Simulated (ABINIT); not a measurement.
# Band structure of Rb₃Sb

Rb₃Sb in the cubic space group Fm3̄m, with a = 8.863 Å. The plot shows bands computed with LDA in ABINIT (a plane-wave cutoff of 1088 eV). Dots are the computed points. Zero is the top of the valence band.

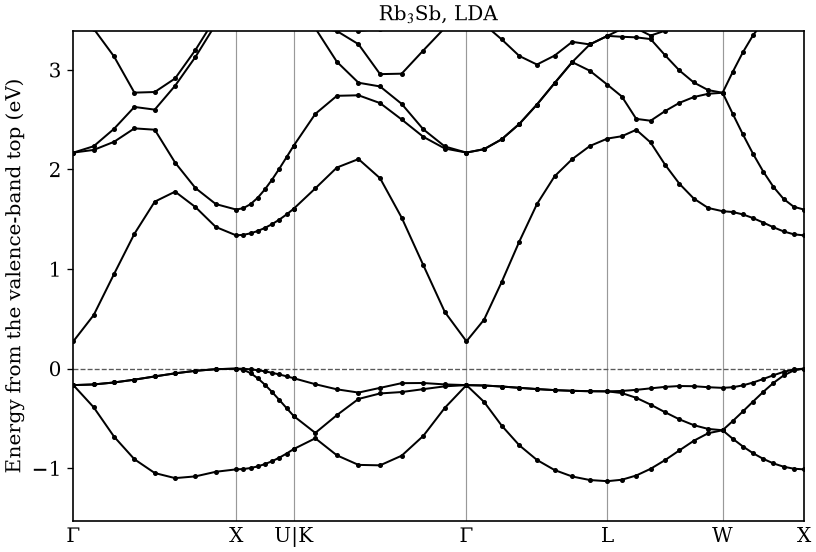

On the lines shown, the highest filled state is at X, the lowest empty one at Γ. That makes an indirect gap of 0.27 eV. Vertical transitions start at 0.44 eV, at Γ. The uppermost set of filled bands, three in number, spans 1.1 eV on these lines. Spin–orbit coupling is left out; with Sb in the crystal it would split and shift some of these bands, gaps included. The structure is taken as given: this run doesn't tell whether it is the form that the compound takes at room conditions.

| point | highest filled (eV) | lowest empty (eV) | difference (eV) |
| --- | --- | --- | --- |
| Γ | −0.17 | 0.27 | 0.44 |
| X | 0.00 | 1.34 | 1.34 |
| U | −0.10 | 1.61 | 1.70 |
| K | −0.10 | 1.61 | 1.70 |
| L | −0.23 | 2.31 | 2.54 |
| W | −0.19 | 1.58 | 1.77 |

Measured cost of this study's runs, whether or not they are used above (ABINIT, LDA, Rb3Sb, 4 atoms, cutoff 40 Ha), all on 8 MPI ranks of Arm Neoverse V2, shared host:

| run | k-mesh | wall time |
| --- | --- | --- |
| SCF | 4×4×4 | 25 s |
| bands | – | 79 s |

Each time is that of one step. Some steps read the files of earlier runs, which need not all be listed here.
